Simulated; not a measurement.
# Zn₃Sb₄O₆F₆: projected density of states

Zn₃Sb₄O₆F₆ (space group I4̄3m, No. 217); a = 8.129 Å. Computed with PBE (a plane-wave cutoff of 420 eV and 4 × 4 × 4 k-points); the density of states was taken on 8 × 8 × 8 k-points. Zero is the top of the valence band.

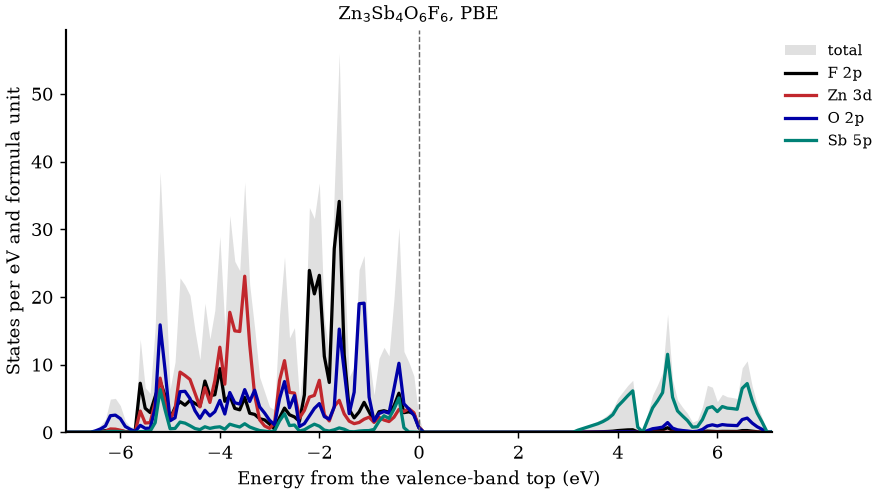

At the top of the valence band, within 1 eV of its edge, the states are a mix of O 2p (32 %), F 2p (25 %) and Zn 3d (19 %). A gap of 3.1 eV follows; the lowest empty states (up to 1.5 eV above the edge) are mostly Sb 5p (78 %) with O 2s (10 %). The tallest filled peak in the plot stands near −1.6 eV and is a mix of F 2p (59 %), O 2p (25 %) and Zn 3d (11 %).

PBE puts filled localised shells such as Zn 3d too high; measured ones lie deeper as a rule. PBE as a rule gives too small a gap. Spin–orbit coupling is left out; with Sb it would split and shift some states.

Measured cost: 60 s on 4 threads of Intel Xeon Platinum 8581C at 2.30GHz (Emerald Rapids), shared host (SCF, bands and DOS, PBE, Zn3Sb4O6F6, 19 atoms, k-mesh 4×4×4, cutoff 420 eV, dense mesh 8×8×8).
